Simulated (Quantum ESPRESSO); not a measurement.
# Surface and inner atoms of Li: density of states

A free-standing slab of Li with (100) faces, 6 atomic layers thick. Computed with PBEsol in Quantum ESPRESSO (a plane-wave cutoff of 544 eV and 10 × 10 × 1 k-points). Curves are smoothed (Gaussian, σ = 0.15 eV).

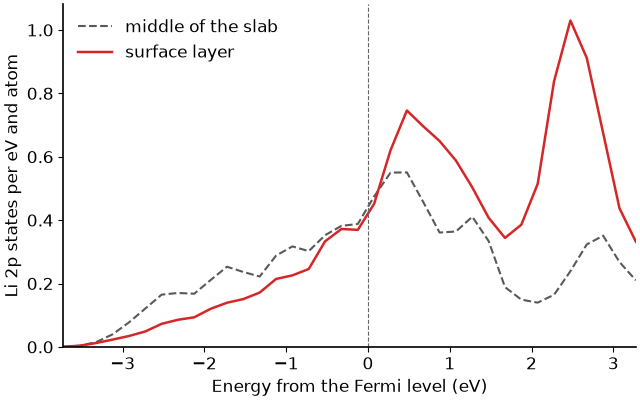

In the range drawn the filled Li 2p states of a surface atom lie at −1.03 eV on average, those of an atom in the middle of the slab at −1.22 eV. At the Fermi level the two are alike to within a tenth.

So thin a slab has no true bulk in its middle.

Wall times in the study that this comes from, which may hold more runs than are used here (PBEsol, Li, 6 atoms, k-mesh 10×10×1, cutoff 544.2 eV), all on 8 MPI ranks of Intel Xeon Platinum 8581C at 2.10GHz (Emerald Rapids), shared host:

| program | run | wall time |
| --- | --- | --- |
| Quantum ESPRESSO's pw.x | SCF | 17 s |
| Quantum ESPRESSO's projwfc.x | projections | 1.4 s |

Each time is that of one step. Some steps read the files of earlier runs, which need not all be listed here.

[This study's Quantum ESPRESSO runs used version 7.5.]
